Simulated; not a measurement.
# Sc(001) seen layer by layer

A film of Sc (space group P6₃/mmc) with (001) faces, 6 atomic planes thick (a = 3.309 Å in the plane). The left map weighs each state by its share in the outer layers of one face and the vacuum above them, the right one by its share in a slice in the middle. Calculated with the PBEsol functional (a plane-wave cutoff of 420 eV and 12 × 12 × 1 k-points). Zero is the Fermi level.

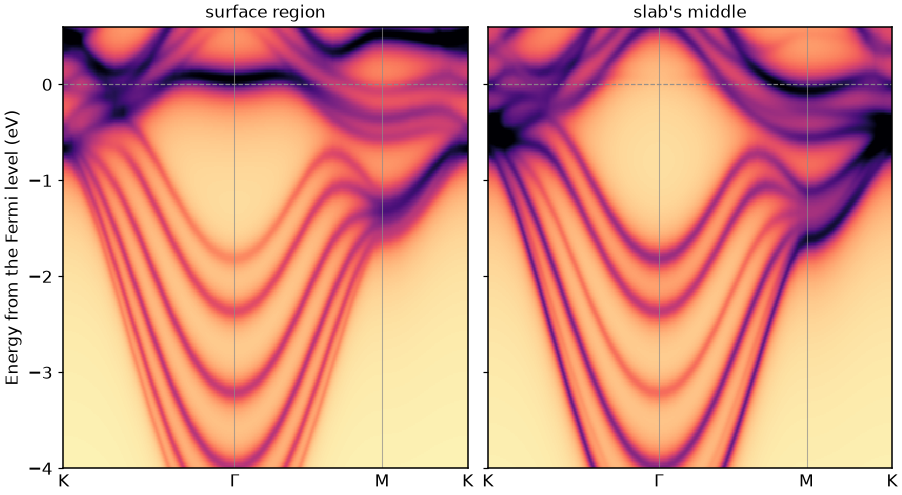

Some levels have almost nothing in the middle of the slab. At the labelled points these stand out:

```
point  energy (eV)  weight in the two outer regions (%)  weight in the middle region (%)
    K         0.52                                   95                                0
    Γ         0.05                                   91                                0
    M         0.52                                   91                                1
```

A surface state looks like this in a slab calculation. For comparison, half of all levels shown have more than 39 % of their weight in the outer regions and more than 14 % in the middle one. In a film of 6 planes other surface states can reach the middle too and so miss this list.

For this picture levels are drawn 180 meV wide (full width at half height), and joined by number between the computed points, so a crossing can look like a narrow gap; dark means much weight. Each panel has its own colour scale. Spin–orbit coupling is left out.

Cost of the run (SCF, states at listed k-points and DOS, PBEsol, Sc, 6 atoms, k-mesh 12×12×1, cutoff 420 eV): 31 s of wall time on 4 threads of AMD EPYC (Zen 3), shared host.
